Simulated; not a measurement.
# Li₂FeCl₄: contact shifts fall as the crystal warms

Li₂FeCl₄ (space group Imma, No. 74). Each Fe ion has spin 2; the little of its spin density that sits at the other nuclei shifts their NMR lines. That density was computed with PBEsol (U = 4 eV on Fe), relaxed atoms and all moments parallel, and scaled down to the polarisation that a field gives above the ordering temperature, as S(S + 1)/(T − θ), with θ set to zero, which leaves the size of the shifts rough.

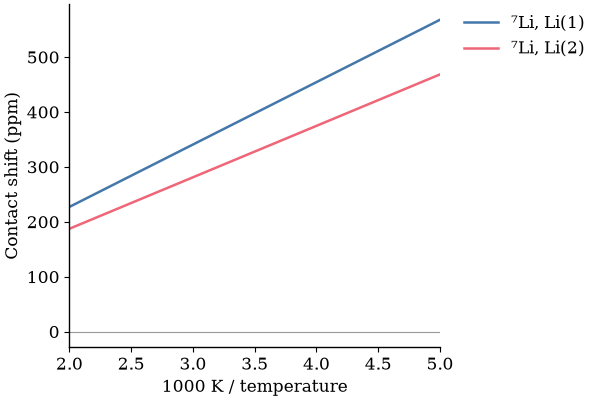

Of the nuclei drawn, Li(1) shifts most, from 516 ppm at 220 K to 237 ppm at 480 K. Nearest Fe atoms: two at 4.18 Å from Li(1); four at 3.68 Å from Li(2). Against 1/T the curves are straight lines through the origin, as θ = 0 makes them obey Curie's law; couplings between the moments would shift them. Cl is not drawn. A line that moves so with temperature is how one tells a paramagnetic shift from an ordinary chemical shift, which hardly moves. Orbital shifts and those from an anisotropic g aren't included. The moment is taken as spin alone, though Fe in this state can carry an orbital part. The structure is taken as given: this run doesn't tell whether it is the form that the compound takes at room conditions.

Measured cost: 27 s on 4 threads of Intel Xeon 6975P-C (Granite Rapids), shared host (SCF and fields at the nuclei, PBEsol+U, spin-polarised, Li2FeCl4, 14 atoms, k-mesh 5×5×5, cutoff 420 eV).
